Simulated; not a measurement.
**A series of single points on W**

System: W (1 atom in the cell).
Method: DFT PBEsol, scalar-relativistic, plane waves, PAW, no spin polarisation.

The 5 runs differ only in the geometry, by a strain of the cell at fixed fractional positions. Against run 3, the strain is εxx = η and εyy = η. The structure derives from an entry of the Crystallography Open Database.

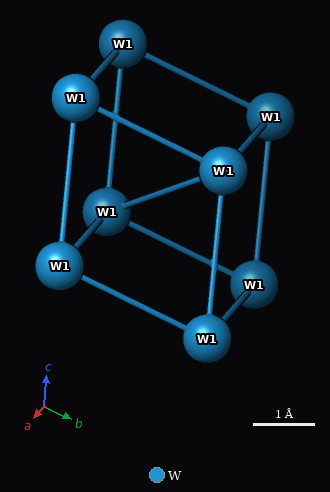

Figure 1. The structure of run 3 (ball-and-stick view of the cell of the calculation, seen slightly off an axis; atoms are numbered from 1 in the order of the input).

### Input of run 3
```yaml
crystal:
  lattice:
    - [-1.5973, 1.5973, 1.6372325]
    - [1.5973, -1.5973, 1.6372325]
    - [1.5973, 1.5973, -1.6372325]
  atoms:
    - { symbol: W, position: [0.0, 0.0, 0.0] }
basis:
  ecutwfc: 420
kpoints:
  mp_grid: { grid: [20, 20, 20] }
hamiltonian:
  xc: pbesol
scf:
  occupations: { method: gaussian, width: 0.15 }
output:
  forces: true
  stress: true
  eigenvalues: true
```

Command:
```bash
dft run input.yaml --threads 1 --pin off --max-ram 2560MiB --backend cpu --events-out ev --progress --plain --runs-dir out
```

Run 2 differs from it as follows:
```diff
-    - [-1.5973, 1.5973, 1.6372325]
-    - [1.5973, -1.5973, 1.6372325]
-    - [1.5973, 1.5973, -1.6372325]
+    - [-1.5573675, 1.5573675, 1.6372325]
+    - [1.5573675, -1.5573675, 1.6372325]
+    - [1.5573675, 1.5573675, -1.6372325]
```

### Results, with one run withheld

| run | strain parameter η (%) | free energy per atom, from the lowest run given (meV) | pressure (GPa) |
| --- | --- | --- | --- |
| 1 | −5.0000 | 23.46 | 14.76 |
| 2 | −2.5000 | ? | ? |
| 3 | 0.0000 | 0.00 | −17.80 |
| 4 | 2.5000 | 118.03 | −28.73 |
| 5 | 5.0000 | 302.17 | −36.91 |

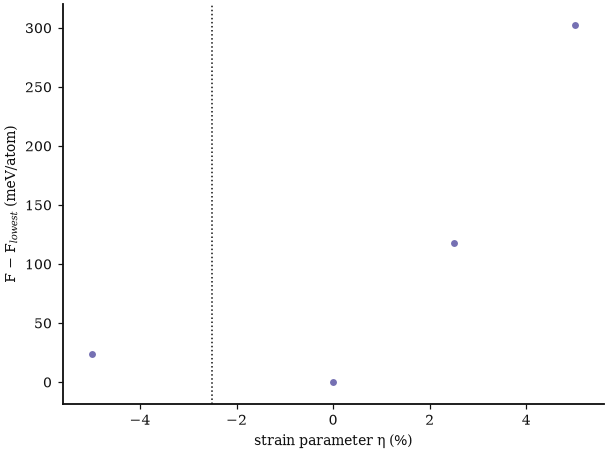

Figure 2. Free energy per atom of the runs given; the dotted line marks run 2.

Fit the runs given and predict run 2.

A quadratic polynomial in the coordinate, fitted to the 4 runs given, misses them by at most 4.45 meV per atom. With x = η − 0.6250, it reads F = 23.397 + 36.095 x + 6.4013 x² (meV per atom). At run 2 it gives −26.89 meV per atom, and the run itself gives −36.70. The fit has its minimum at η = −2.1943 %. So low a polynomial doesn't follow these energies more closely.

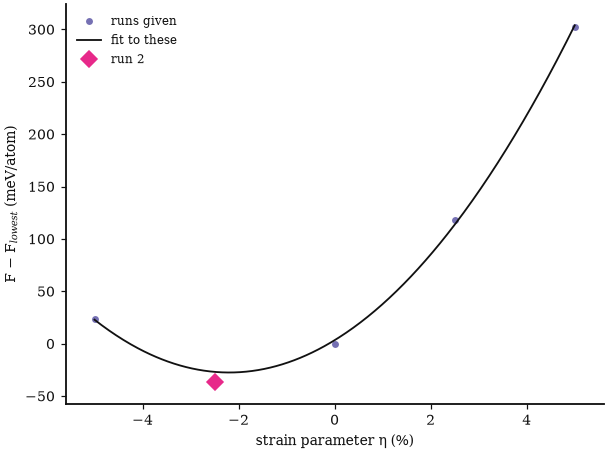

Figure 3. The fit and the withheld run.

### Output, shortened to warnings, some set-up lines, iterations and results (run 2)
```
Basis set: ecut = 420 eV, 321 PW (Γ), exchange–correlation on 40×40×40 points (8 copies of the dense FFT grid, shifted against one another)
Symmetry: 16 space group operations
k-points: 641 of 8000
Initial density: superposition of atomic densities (neutral atoms: chi_scale 0, normalization atom), corrected by the library's trained network
[...]
SCF iter   1: F=—  HF=-10256.542261 eV  |F-HF|=—  |Δ(HF+E_count)|=         —  Δρ=2.67e-3  dr2=3.72e-4  ethr=1.77e-3  ⟨swp⟩=5.0  Hψ=37240  notcnv=0
SCF iter   2: F=—  HF=-10256.541911 eV  |F-HF|=—  |Δ(HF+E_count)|=   3.50e-4  Δρ=1.30e-3  dr2=7.14e-5  ethr=2.66e-6  ⟨swp⟩=2.5  Hψ=15082  notcnv=0
SCF iter   3: F=—  HF=-10256.541940 eV  |F-HF|=—  |Δ(HF+E_count)|=   2.97e-5  Δρ=2.61e-4  dr2=5.60e-6  ethr=5.10e-7  ⟨swp⟩=2.8  Hψ=11160  notcnv=0
SCF iter   4: F=—  HF=-10256.541939 eV  |F-HF|=—  |Δ(HF+E_count)|=   1.23e-6  Δρ=6.73e-5  dr2=2.52e-7  ethr=4.00e-8  ⟨swp⟩=2.8  Hψ=10815  notcnv=0
SCF iter   5: F=-10256.541939 eV  HF=-10256.541939 eV  |F-HF|=4.72e-9  |Δ(HF+E_count)|=   3.77e-8  Δρ=6.33e-6  dr2=5.98e-9  ethr=1.80e-9  ⟨swp⟩=2.1  Hψ=10429  notcnv=0
SCF iter   6: F=-10256.541939 eV  HF=-10256.541939 eV  |F-HF|=0.00e0  |Δ(HF+E_count)|=   2.40e-9  Δρ=5.03e-7  dr2=1.25e-11  ethr=4.27e-11  ⟨swp⟩=2.0  Hψ=21419  notcnv=0
SCF 1 converged in 6 iterations: F = -10256.541939 eV  dr2 = 1.25e-11
SCF converged after 6 iterations
Free energy (F): -10256.541939 eV
Harris-Foulkes:  -10256.541939 eV  (|F-HF|=0.00e0)
Internal energy: -10256.537067 eV  (E = F + TS)
E sigma→0 (E₀):  -10256.539503 eV
Entropy (-TS):   -0.004872 eV (-4.872 meV/atom)
Fermi energy:    22.420665 eV
--- Per-component energies (eV) ---
  E_band       = -84.243802
  E_kinetic    = 450.120371
  E_local      = -602.652122  (includes V_loc(G=0)·N_el)
  E_nonlocal   = 2.979422
  E_hartree    = 215.505825
  E_xc         = -265.207518
  E_vxc        = -238.615524  (∫ρ·V_xc dr)
  E_paw        = -8436.023069  (= ΣΔE_a)
  E_vpaw       = -127.087466  (= ΣTr[D̂ρ^β])
  E_aug_tail   = -0.000066  (compensation charges beyond the density's cutoff)
  E_ewald      = -1621.481701
  E_core_change = 0.221792  (= ΣΔE_core)
  E_smearing   = -0.004872  (= −TS)
  E_closure    = 0.000000  (closes the sum)
  Σ components = -10256.541939   (vs F -10256.541939, Δ=0.00e0)
--- Forces (eV/Å), atoms counted from 1 ---
  atom   1  W     -0.00000000     0.00000000     0.00000000
  max |Σ_I F_I| component: 9.86e-32 eV/Å
--- Stress (GPa, compression-positive) ---
        1.765901      -0.000000       0.000000
       -0.000000       1.765901      -0.000000
        0.000000      -0.000000     -14.146924
  P = ⅓ Tr σ = -3.5384 GPa (-35.384 kbar)
```

Notes: Spin–orbit coupling is left out, which matters for W.

Timing: 5 timed runs behind this (PBEsol single point) needed 4.5 to 10 s of wall time each (median 6.7 s), on one thread of Intel Xeon at 2.7 GHz. The hosts were shared, and the program was a development build.
